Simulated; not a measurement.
## C_N (+1) in a 54-atom cell of GaN (F-43m)

Wanted: the geometry of C_N at charge +1 in GaN (F-43m), and the states that it brings. We take a cell of 54 host atoms with 1 N taken out and 1 C put in.

Calculated with an electronic-structure code; plane-wave PAW DFT, r2SCAN; relaxation and single points of a defect supercell at fixed charge in a uniform background.

## (1) The starting structure

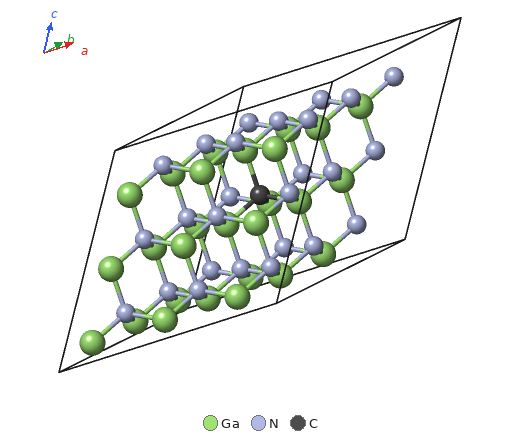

The cell as given, slightly off an axis (gallium green, nitrogen light blue, carbon dark grey).

The cell holds 54 atoms: 27 Ga, 26 N and 1 C. Cell: a = 9.542 Å, b = 9.542 Å, c = 9.542 Å, α = 60.0°, β = 60.0°, γ = 60.0°. It derives from GaN (space group F-43m). Nearest the centre at fractional (0.417, 0.417, 0.417): C28 at 0.00 Å, Ga29 at 1.95 Å, Ga45 at 1.95 Å, Ga33 at 1.95 Å, Ga27 at 1.95 Å, N46 at 3.18 Å, N34 at 3.18 Å, N16 at 3.18 Å. The cell carries charge +1.

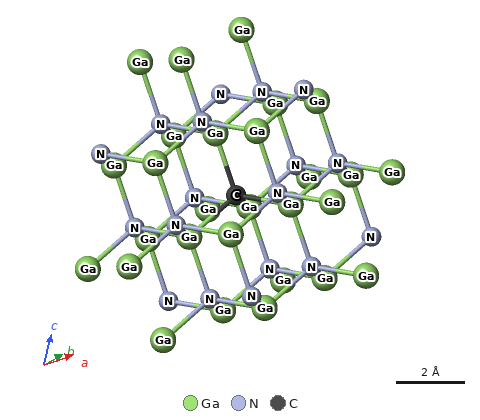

The atoms within 5 Å of the centre.

Coordinates:

```xyz
54
Lattice="0.0000 6.7473 6.7473 6.7473 0.0000 6.7473 6.7473 6.7473 0.0000" Properties=species:S:1:pos:R:3 pbc="T T T"
Ga    0.0000    0.0000    0.0000
N     1.1245    1.1245    1.1245
Ga    2.2491    2.2491    0.0000
N     3.3736    3.3736    1.1245
Ga    4.4982    4.4982    0.0000
N     5.6227    5.6227    1.1245
Ga    2.2491    0.0000    2.2491
N     3.3736    1.1245    3.3736
Ga    4.4982    2.2491    2.2491
N     5.6227    3.3736    3.3736
Ga    6.7473    4.4982    2.2491
N     7.8718    5.6227    3.3736
Ga    4.4982    0.0000    4.4982
N     5.6227    1.1245    5.6227
Ga    6.7473    2.2491    4.4982
N     7.8718    3.3736    5.6227
Ga    8.9964    4.4982    4.4982
N    10.1209    5.6227    5.6227
Ga    0.0000    2.2491    2.2491
N     1.1245    3.3736    3.3736
Ga    2.2491    4.4982    2.2491
N     3.3736    5.6227    3.3736
Ga    4.4982    6.7473    2.2491
N     5.6227    7.8718    3.3736
Ga    2.2491    2.2491    4.4982
N     3.3736    3.3736    5.6227
Ga    4.4982    4.4982    4.4982
C     5.6227    5.6227    5.6227
Ga    6.7473    6.7473    4.4982
N     7.8718    7.8718    5.6227
Ga    4.4982    2.2491    6.7473
N     5.6227    3.3736    7.8718
Ga    6.7473    4.4982    6.7473
N     7.8718    5.6227    7.8718
Ga    8.9964    6.7473    6.7473
N    10.1209    7.8718    7.8718
Ga    0.0000    4.4982    4.4982
N     1.1245    5.6227    5.6227
Ga    2.2491    6.7473    4.4982
N     3.3736    7.8718    5.6227
Ga    4.4982    8.9964    4.4982
N     5.6227   10.1209    5.6227
Ga    2.2491    4.4982    6.7473
N     3.3736    5.6227    7.8718
Ga    4.4982    6.7473    6.7473
N     5.6227    7.8718    7.8718
Ga    6.7473    8.9964    6.7473
N     7.8718   10.1209    7.8718
Ga    4.4982    4.4982    8.9964
N     5.6227    5.6227   10.1209
Ga    6.7473    6.7473    8.9964
N     7.8718    7.8718   10.1209
Ga    8.9964    8.9964    8.9964
N    10.1209   10.1209   10.1209
```

Screening for the image-charge correction: ε∞ = 6.00, ε0 = 10.56, computed on the host (DFPT, PBEsol, on the r2SCAN cell), and a cell off the functional's own equilibrium shifts the ionic part.

The cell's shortest repeat is 9.5 Å.

The run is spin-polarised, with the moment locked to 2 μB.

## (2) Geometry, r2SCAN

Random displacements of about 0.05 Å break the site symmetry at the start, so that the relaxation can reach a distorted minimum if there is one. Forces are taken on a 2×2×2 shifted mesh. The cell holds 1 electron fewer than the neutral one, with a uniform background that keeps it neutral on the whole. The moment is locked at 2 μB to get this spin state; other moments, where tried, are runs of their own.

qp1_M2.relax/input.yaml reads:

```yaml
crystal:
  lattice:
    - [0.0, 6.74729083, 6.74729083]
    - [6.74729083, 0.0, 6.74729083]
    - [6.74729083, 6.74729083, 0.0]
  atoms:
    - { symbol: Ga, position: [0.0, 0.0, 0.0] }
    - { symbol: "N", position: [0.08333333, 0.08333333, 0.08333333] }
    - { symbol: Ga, position: [0.0, 0.0, 0.33333333] }
    - { symbol: "N", position: [0.08333333, 0.08333333, 0.41666667] }
    - { symbol: Ga, position: [0.0, 0.0, 0.66666667] }
    - { symbol: "N", position: [0.08333333, 0.08333333, 0.75] }
    - { symbol: Ga, position: [0.0, 0.33333333, 0.0] }
    - { symbol: "N", position: [0.08333333, 0.41666667, 0.08333333] }
    - { symbol: Ga, position: [0.0, 0.33333333, 0.33333333] }
    - { symbol: "N", position: [0.08333333, 0.41666667, 0.41666667] }
    - { symbol: Ga, position: [0.0, 0.33333333, 0.66666667] }
    - { symbol: "N", position: [0.08333333, 0.41666667, 0.75] }
    - { symbol: Ga, position: [0.0, 0.66666667, 0.0] }
    - { symbol: "N", position: [0.08333333, 0.75, 0.08333333] }
    - { symbol: Ga, position: [0.0, 0.66666667, 0.33333333] }
    - { symbol: "N", position: [0.08333333, 0.75, 0.41666667] }
    - { symbol: Ga, position: [0.0, 0.66666667, 0.66666667] }
    - { symbol: "N", position: [0.08333333, 0.75, 0.75] }
    - { symbol: Ga, position: [0.33333333, 0.0, 0.0] }
    - { symbol: "N", position: [0.41666667, 0.08333333, 0.08333333] }
    - { symbol: Ga, position: [0.33333333, 0.0, 0.33333333] }
    - { symbol: "N", position: [0.41666667, 0.08333333, 0.41666667] }
    - { symbol: Ga, position: [0.33333333, 0.0, 0.66666667] }
    - { symbol: "N", position: [0.41666667, 0.08333333, 0.75] }
    - { symbol: Ga, position: [0.33333333, 0.33333333, 0.0] }
    - { symbol: "N", position: [0.41666667, 0.41666667, 0.08333333] }
    - { symbol: Ga, position: [0.33333333, 0.33333333, 0.33333333] }
    - { symbol: C, position: [0.41666667, 0.41666667, 0.41666667] }
    - { symbol: Ga, position: [0.33333333, 0.33333333, 0.66666667] }
    - { symbol: "N", position: [0.41666667, 0.41666667, 0.75] }
    - { symbol: Ga, position: [0.33333333, 0.66666667, 0.0] }
    - { symbol: "N", position: [0.41666667, 0.75, 0.08333333] }
    - { symbol: Ga, position: [0.33333333, 0.66666667, 0.33333333] }
    - { symbol: "N", position: [0.41666667, 0.75, 0.41666667] }
    - { symbol: Ga, position: [0.33333333, 0.66666667, 0.66666667] }
    - { symbol: "N", position: [0.41666667, 0.75, 0.75] }
    - { symbol: Ga, position: [0.66666667, 0.0, 0.0] }
    - { symbol: "N", position: [0.75, 0.08333333, 0.08333333] }
    - { symbol: Ga, position: [0.66666667, 0.0, 0.33333333] }
    - { symbol: "N", position: [0.75, 0.08333333, 0.41666667] }
    - { symbol: Ga, position: [0.66666667, 0.0, 0.66666667] }
    - { symbol: "N", position: [0.75, 0.08333333, 0.75] }
    - { symbol: Ga, position: [0.66666667, 0.33333333, 0.0] }
    - { symbol: "N", position: [0.75, 0.41666667, 0.08333333] }
    - { symbol: Ga, position: [0.66666667, 0.33333333, 0.33333333] }
    - { symbol: "N", position: [0.75, 0.41666667, 0.41666667] }
    - { symbol: Ga, position: [0.66666667, 0.33333333, 0.66666667] }
    - { symbol: "N", position: [0.75, 0.41666667, 0.75] }
    - { symbol: Ga, position: [0.66666667, 0.66666667, 0.0] }
    - { symbol: "N", position: [0.75, 0.75, 0.08333333] }
    - { symbol: Ga, position: [0.66666667, 0.66666667, 0.33333333] }
    - { symbol: "N", position: [0.75, 0.75, 0.41666667] }
    - { symbol: Ga, position: [0.66666667, 0.66666667, 0.66666667] }
    - { symbol: "N", position: [0.75, 0.75, 0.75] }
  host:
    repeats: [3, 3, 3]
    atoms:
      - { symbol: Ga, position: [0.0, 0.0, 0.0] }
      - { symbol: "N", position: [0.25, 0.25, 0.25] }
total_charge: 1
basis:
  ecutwfc: 500
  xc_grid: 2
hamiltonian:
  xc: r2scan
  pseudopotentials: { kind: paw, paw: { folder: soft_1 } }
kpoints:
  mp_grid: { grid: [2, 2, 2], shift: [0.5, 0.5, 0.5] }
magnetization:
  spin_polarized: true
  initial_magnetization: 2
  spin_locking: { lock_magnetization: hard }
scf:
  occupations: { method: fixed }
  max_iter: 60
output:
  forces: true
  charged_corrections:
    epsilon: 6.0
    static_epsilon: 10.56
    defect_position: [0.416667, 0.416667, 0.416667]
relax:
  f_tol: 0.02
  max_steps: 80
  random_displacement: { amplitude: 0.05, seed: 6414 }
checkpoint:
  write: "../qp1_M2.relax.run"
  compress: false
  write_wavefunctions: true
  write_every: 100000
```

The run is started by

```
> dft run input.yaml --threads 4 --pin off --max-ram 15073MiB --backend cpu --events-out ev --progress --plain --runs-dir out
```

Numbers of over 12 decimals in the logs are rounded to 6 here.

Output:

```text
[... repeated set-up lines and file paths are left out, and long positions are rounded to six places ...]
Warning: This run holds its total moment fixed (magnetization.spin_locking.lock_magnetization: hard) and mixes its density by anderson or broyden (scf.mixing.algorithm, typed or taken by auto). [...]
Engine: dft, aarch64-unknown-linux-gnu
Pseudopotentials: kind: paw
Pseudopotential: Ga, paw, valence charge 13, recommended cutoff 500 eV (meta_gga), soft_1/Ga.paw
Pseudopotential: N, paw, valence charge 5, recommended cutoff 500 eV (meta_gga), soft_1/N.paw
Pseudopotential: C, paw, valence charge 4, recommended cutoff 500 eV (meta_gga), soft_1/C.paw
Functional definition: r2SCAN
  parameter k0 = 0.174
  parameter k1 = 0.065
  parameter a1 = 4.9479
  exchange = r2scan_x(k0 = k0, k1 = k1, a1 = a1)
  correlation = r2scan_c
Crystal: 54 atoms, lattice volume = 614.353 Å³
Basis set: ecut = 500 eV, 15593 PW (Γ), exchange–correlation on 144×144×144 points (8 copies of the dense FFT grid, shifted against one another)
Bands: 297, of which v1, the nominal top of the filled ones, is band 242 counted from 1 (241 counted from 0)
Symmetry: 1 space group operations
k-points: 4 of 8 (time reversal used)
Non-local potential: Ga, projectors of the file, l = 0: 2, l = 1: 2, l = 2: 3, l = 3: 1
Non-local potential: N, projectors of the file, l = 0: 2, l = 1: 2, l = 2: 1
Non-local potential: C, projectors of the file, l = 0: 2, l = 1: 2, l = 2: 1
PAW form: soft (Blöchl's): semilocal exchange-correlation on the pseudo side does not see the compensation charge
PAW frozen core: Ga, regenerated for the run's functional (the file was generated under x = pbe(κ = 0.804, μ = 0.219515), c = pbe(β = 0.066725))
PAW frozen core: N, regenerated for the run's functional (the file was generated under x = pbe(κ = 0.804, μ = 0.219515), c = pbe(β = 0.066725))
PAW frozen core: C, regenerated for the run's functional (the file was generated under x = pbe(κ = 0.804, μ = 0.219515), c = pbe(β = 0.066725))
PAW one-centre angular grid: Ga, 590 points (default); XC on 160 Gauss nodes
PAW one-centre angular grid: N, 302 points (default); XC on 160 Gauss nodes
PAW one-centre angular grid: C, 302 points (default); XC on 219 of its mesh's 2255 points in the sphere
Initial density: superposition of atomic densities (chi_scale 0.1, normalization cell, long waves kept (reshape's long-wave potential 0.21 eV rms))
Starting moments: Σ|m| = 2 μB on 54 of 54 sites
Initial wavefunctions: pseudopotential atomic-orbital guess
Functional: x = r2scan, c = r2scan; τ floored in thin density (d = 2e-4 eV/Å³)
SCF iter   1: F=—  HF=-112649.348433 eV  |F-HF|=—  |Δ(HF+E_count)|=         —  Δρ=6.08e-2 (↑5.95e-2 ↓6.08e-2)  dr2=7.56e1  dr2_τ=1.86e0  dr2_m=9.13e-2  M=2.000 μB ∫|m|=2.038 μB  β_m=1.20  ethr=3.10e-3  ⟨swp⟩=4.0  Hψ=6276  notcnv=0  defer=396
preconditioner: auto → Resta (q_TF=auto, 2.622 Å⁻¹)  ε∞=4.4  [insulator: Δε(μ)=0.174 eV  Ē_g=17.812 eV  n_scr=168 (ndim 8)  ℏωp=33.0 eV  f_vac=0.000  ε∞_Penn≈4.4]
spin=Collinear: Resta preconditioning applied to the charge; magnetization (m = ρ↑ − ρ↓) channel mixes plain (no charge-response kernel on spin).
SCF iter   2: F=—  HF=-112636.274875 eV  |F-HF|=—  |Δ(HF+E_count)|=    1.31e1  Δρ=3.90e-2 (↑3.90e-2 ↓3.76e-2)  dr2=2.74e1  dr2_τ=9.96e-2  dr2_m=1.94e-2  M=2.000 μB ∫|m|=2.369 μB  β_m=1.20  ethr=3.10e-3  ⟨swp⟩=2.1  Hψ=4410  notcnv=0  defer=416  κ⁻¹=1.0e0(r=1)
SCF iter   3: F=—  HF=-112633.559229 eV  |F-HF|=—  |Δ(HF+E_count)|=    2.72e0  Δρ=1.82e-2 (↑1.60e-2 ↓1.82e-2)  dr2=4.44e0  dr2_τ=2.88e-2  dr2_m=5.35e-2  M=2.000 μB ∫|m|=2.517 μB  β_m=1.20  ethr=3.10e-3  ⟨swp⟩=2.6  Hψ=3926  notcnv=0  defer=418  κ⁻¹=8.3e-2(r=2)
SCF iter   4: F=—  HF=-112633.406577 eV  |F-HF|=—  |Δ(HF+E_count)|=   1.53e-1  Δρ=1.14e-2 (↑1.14e-2 ↓1.11e-2)  dr2=2.04e0  dr2_τ=1.32e-2  dr2_m=1.51e-3  M=2.000 μB ∫|m|=2.367 μB  β_m=1.20  ethr=9.18e-4  ⟨swp⟩=2.0  Hψ=2625  notcnv=0  defer=414  κ⁻¹=1.6e-2(r=3)
SCF iter   5: F=—  HF=-112633.359740 eV  |F-HF|=—  |Δ(HF+E_count)|=   4.68e-2  Δρ=5.33e-3 (↑3.29e-3 ↓5.33e-3)  dr2=5.95e-1  dr2_τ=6.69e-3  dr2_m=1.63e-2  M=2.000 μB ∫|m|=2.308 μB  β_m=1.20  ethr=4.22e-4  ⟨swp⟩=2.0  Hψ=3186  notcnv=0  defer=422  κ⁻¹=2.2e-3(r=4)
SCF iter   6: F=—  HF=-112633.336471 eV  |F-HF|=—  |Δ(HF+E_count)|=   2.33e-2  Δρ=3.04e-3 (↑2.80e-3 ↓3.04e-3)  dr2=1.55e-1  dr2_τ=1.48e-3  dr2_m=7.36e-4  M=2.000 μB ∫|m|=2.315 μB  β_m=1.20  ethr=1.23e-4  ⟨swp⟩=2.0  Hψ=3180  notcnv=0  defer=424  κ⁻¹=2.0e-3(r=5)
SCF iter   7: F=—  HF=-112633.363276 eV  |F-HF|=—  |Δ(HF+E_count)|=   2.68e-2  Δρ=1.62e-3 (↑1.62e-3 ↓1.41e-3)  dr2=2.42e-2  dr2_τ=1.54e-4  dr2_m=2.53e-4  M=2.000 μB ∫|m|=2.334 μB  β_m=1.20  ethr=3.19e-5  ⟨swp⟩=2.0  Hψ=3724  notcnv=0  defer=424  κ⁻¹=1.6e-4(r=6)
SCF iter   8: F=—  HF=-112633.374831 eV  |F-HF|=—  |Δ(HF+E_count)|=   1.16e-2  Δρ=1.10e-3 (↑9.55e-4 ↓1.10e-3)  dr2=1.06e-2  dr2_τ=5.09e-5  dr2_m=6.00e-5  M=2.000 μB ∫|m|=2.333 μB  β_m=1.20  ethr=5.00e-6  ⟨swp⟩=2.0  Hψ=3262  notcnv=0  defer=424  κ⁻¹=8.2e-5(r=7)
[...]
relax step   3: F+E_penalty+E_count = -112634.70094181 eV  Δ(F+E_penalty+E_count) = -3.684e-1 eV  max|allowed force component| = 6.267e-2 eV/Å  Δτ_max = 0.0508 Å  (9 SCF iters, dr2 threshold 4.75e-5 eV, accepted)
[...]
relax step   4: F+E_penalty+E_count = -112634.70199490 eV  Δ(F+E_penalty+E_count) = -1.053e-3 eV  max|allowed force component| = 1.930e-2 eV/Å  Δτ_max = 0.0034 Å  (9 SCF iters, accepted)
NSCF: frozen V_eff on 4 k-points
the band table was solved once a step of the walk had ended and its energy, with any forces and stress, was formed, with the checks that follow a solve (9182 applications of the Hamiltonian). They found nothing against the state; [...]
iter 1 solved again at ethr=3.22e-12 eV; its pass at ethr=3.10e-3 eV (dr2=1.56e-8 eV) is discarded
SCF iter   1: F=—  HF=-112634.701995 eV  |F-HF|=—  |Δ(HF+E_count)|=         —  Δρ=9.35e-7 (↑8.35e-7 ↓9.35e-7)  dr2=1.57e-8  dr2_τ=1.24e-10  dr2_m=3.26e-10  M=2.000 μB ∫|m|=2.302 μB  β_m=1.20  ethr=3.22e-12  ⟨swp⟩=2.0  Hψ=8520  notcnv=0
SCF iter   2: F=-112634.701995 eV  HF=-112634.701995 eV  |F-HF|=1.55e-8  |Δ(HF+E_count)|=   1.60e-8  Δρ=6.73e-7 (↑6.73e-7 ↓6.47e-7)  dr2=7.78e-9  dr2_τ=4.04e-11  dr2_m=2.71e-11  M=2.000 μB ∫|m|=2.302 μB  ethr=3.22e-12  ⟨swp⟩=2.0  Hψ=4344  notcnv=0
SCF 5 converged in 2 iterations: F = -112634.701995 eV  dr2 = 7.78e-9
NSCF: frozen V_eff on 4 k-points
the band table was solved once a step of the walk had ended and its energy, with any forces and stress, was formed, with the checks that follow a solve (7175 applications of the Hamiltonian). They found nothing against the state; [...]
SCF converged after 2 iterations
Stability not checked: this state was not tested for a lower state beside it, because the mixer in use, unlike msr1, does not test its closes by its own steps (another_mixer; see scf.mixing.algorithm and scf.lower_state_search)
Magnetization: 2.0000 μB (243.0000 up, 241.0000 down)
Absolute magnetization: 2.3016 μB (∫|ρ↑−ρ↓|, with the PAW one-centre terms)
Spin contamination: 0.0101 ħ² per cell (⟨S²⟩ above its minimum at these occupations)
Per-site moments (μB) at R_I (Å): [(0.000171129, 0.802886), (0.017868, 0.801066), (0.00328839, 0.801058), [... 51 left out ...]
Free energy (F): -112634.701995 eV
Harris-Foulkes:  -112634.701995 eV  (|F-HF|=1.55e-8)
Internal energy: -112634.701995 eV  (E = F + TS)
E sigma→0 (E₀):  -112634.701995 eV
Fermi energy:    9.367546 (↑ 9.367546, ↓ 9.309954) eV
--- Per-component energies (eV) ---
  E_band       = -419.074718
  E_kinetic    = 6433.564430
  E_local      = -38100.159369  (includes V_loc(G=0)·N_el)
  E_nonlocal   = -1446.732086
  E_hartree    = 24208.646198
  E_xc         = -3105.211349
  E_vxc        = -3746.443688  (∫ρ·V_xc dr)
  E_paw        = -57781.813583  (= ΣΔE_a)
  E_vpaw       = -12180.728860  (= ΣTr[D̂ρ^β])
  E_aug_tail   = 0.000462  (compensation charges beyond the density's cutoff)
  E_vtau       = 204.131296  (kinetic-family band-sum trace: ∫τ·v_τ [+ j·A + Jᵃ·Aᵃ] dr)
  E_ewald      = -42824.570476
  E_core_change = -18.426223  (= ΣΔE_core)
  E_smearing   = -0.000000  (= −TS)
  E_closure    = 0.000000  (closes the sum)
  E_deformation_potential = 18.107673  (in the stress; not in F)
  Σ components = -112634.701995   (vs F -112634.701995, Δ=0.00e0)
--- Forces (eV/Å), atoms counted from 1 ---
  atom   1  Ga     0.00074622    -0.00335220     0.00226259
  atom   2  N     -0.00026871     0.00188105    -0.00354000
  [... 9 atoms left out ...]
  atom  12  N      0.00202722     0.00183874    -0.00257286
  [... 3 atoms left out ...]
  atom  16  N      0.00529759    -0.00544124     0.00299948
  [... 10 atoms left out ...]
  atom  27  Ga    -0.01229451     0.00139973    -0.01003238
  atom  28  C      0.01931471     0.00482581    -0.00015169
  atom  29  Ga    -0.00298560    -0.01441495    -0.00055537
  atom  30  N      0.00683790     0.00751501    -0.00387256
  [... 2 atoms left out ...]
  atom  33  Ga    -0.00063233     0.00639356     0.00209929
  atom  34  N      0.00524126    -0.00890603     0.00043591
  [... 10 atoms left out ...]
  atom  45  Ga    -0.00614918    -0.00617213     0.01116691
  atom  46  N      0.00226578     0.00212988     0.00131633
  [... 8 atoms left out ...]
  max |Σ_I F_I| component: 7.96e-3 eV/Å
--- Charged-cell corrections in eV (Makov–Payne, q = +1.000 e, ε = 10.560) ---
  F (periodic)     = -112634.701995  (uncorrected; the corrections below are reported, never added to it)
  E_corr1          = +0.231646  (monopole, q²α_M/2εL)
  F Makov-Payne    = -112634.470349  (F + E_corr1; no measured alignment; for a localised charge, not one spread in a band: unchecked)
  no potential alignment in this run, which stands beside a crystal: run the host's input off dft write-host-input, and read the two finished runs by dft place-levels (neither reads a slab, a wire or a sheet, whose cell leaves a vacuum)
--- Band table (eV; the first three rows and the last of 8) ---
  k-point 0 ↑: bands = ["-7.2965", "-6.8361", "-6.6600", "-6.6593", [... 289 left out ...] "18.7297", "18.9127", "19.0485", "20.1256"]
  k-point 1 ↑: bands = ["-7.1137", "-6.9585", "-6.8084", "-6.7325", [... 289 left out ...] "18.4966", "18.5483", "19.1540", "19.3128"]
  [... further k-points left out ...]
--- Relaxed structure (4 steps of the walk, 4 accepted, 0 SCFs on fresh bases) ---
  F+E_penalty+E_count = -112634.70199490 eV   max|allowed force component| = 1.930e-2 eV/Å
  atoms:
    - { symbol: Ga, position: [0.000581, 0.000328, -0.000788] }
    - { symbol: N, position: [0.084111, 0.083842, 0.082669] }
    [... 9 atoms left out ...]
    - { symbol: N, position: [0.082532, 0.417425, 0.750363] }
    [... 3 atoms left out ...]
    - { symbol: N, position: [0.082401, 0.751520, 0.416276] }
    [... 10 atoms left out ...]
    - { symbol: Ga, position: [0.331836, 0.331925, 0.330465] }
    - { symbol: C, position: [0.417820, 0.417374, 0.416170] }
    - { symbol: Ga, position: [0.332122, 0.331717, 0.671677] }
    - { symbol: N, position: [0.417596, 0.417309, 0.750101] }
    [... 2 atoms left out ...]
    - { symbol: Ga, position: [0.331885, 0.672864, 0.330506] }
    - { symbol: N, position: [0.417495, 0.751310, 0.416093] }
    [... 10 atoms left out ...]
    - { symbol: Ga, position: [0.673066, 0.331650, 0.330727] }
    - { symbol: N, position: [0.751623, 0.417266, 0.416105] }
    [... 8 atoms left out ...]
```

The job ended after 11 min (4 threads of Arm Neoverse V1, shared host; peak memory 6.1 GiB).

The steps of the relaxation:

```
step  energy less that of the first step (eV)  largest force component (eV/Å)
   1                                   0.0000                          1.4141
   2                                  -0.9525                          0.8716
   3                                  -1.3209                          0.0627
   4                                  -1.3220                          0.0193
```

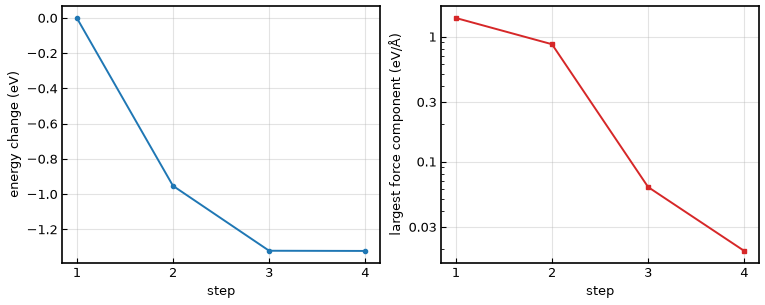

Energy and largest force along the relaxation.

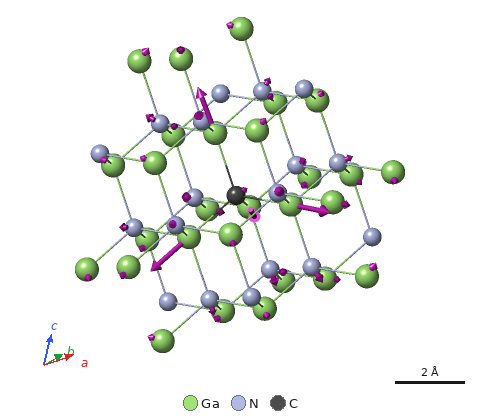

Displacements in the relaxation from the typed sites near the centre, exaggerated, the mean shift taken out; the longest in the cell stands for 0.05 Å.

The atoms that moved most (Å, from the sites as typed, ahead of the random displacement, the mean shift of all atoms taken out):

```
atom      dx      dy      dz  length
Ga27  -0.028  -0.030  -0.028   0.049
Ga33   0.024  -0.029   0.024   0.045
Ga29   0.024   0.025  -0.027   0.044
Ga45  -0.028   0.025   0.024   0.044
 N40  -0.009   0.009  -0.004   0.014
 N16   0.009  -0.009  -0.004   0.014
 N32  -0.004  -0.009   0.009   0.013
 N44  -0.009  -0.003   0.009   0.013
```

The largest force component ends at 0.0193 eV/Å, within the tolerance of 0.02 eV/Å. The energy fell by 1.32 eV, counted from the randomly displaced start.

Neighbours of C28 at the end:

| atom | distance (Å) |
| --- | --- |
| Ga45 | 1.989 |
| Ga33 | 1.991 |
| Ga29 | 1.991 |
| Ga27 | 2.003 |
| N46 | 3.184 |
| N34 | 3.185 |
| N30 | 3.185 |
| N44 | 3.192 |
| N40 | 3.193 |
| N24 | 3.193 |
| N32 | 3.193 |
| N22 | 3.194 |
| N12 | 3.194 |
| N26 | 3.194 |
| N16 | 3.195 |
| N10 | 3.196 |

[end of part 1 of 2]

[Logs are printed without paths, hosts, clocks, repeated set-up lines and the standing remarks that a program may print on its own settings, such as how far it seeks lower states.]

[Hosts, paths, dates, database ids (printed as entryN), source tags and the programs' standing remarks are cut or masked in the printed files.]

[A defect's name tells the site on which it was built; relaxed atoms can leave that site.]

[For some hosts the program warned that the k-mesh of the response run may be too coarse for force constants and the static dielectric constant; such warnings are not shown here.]
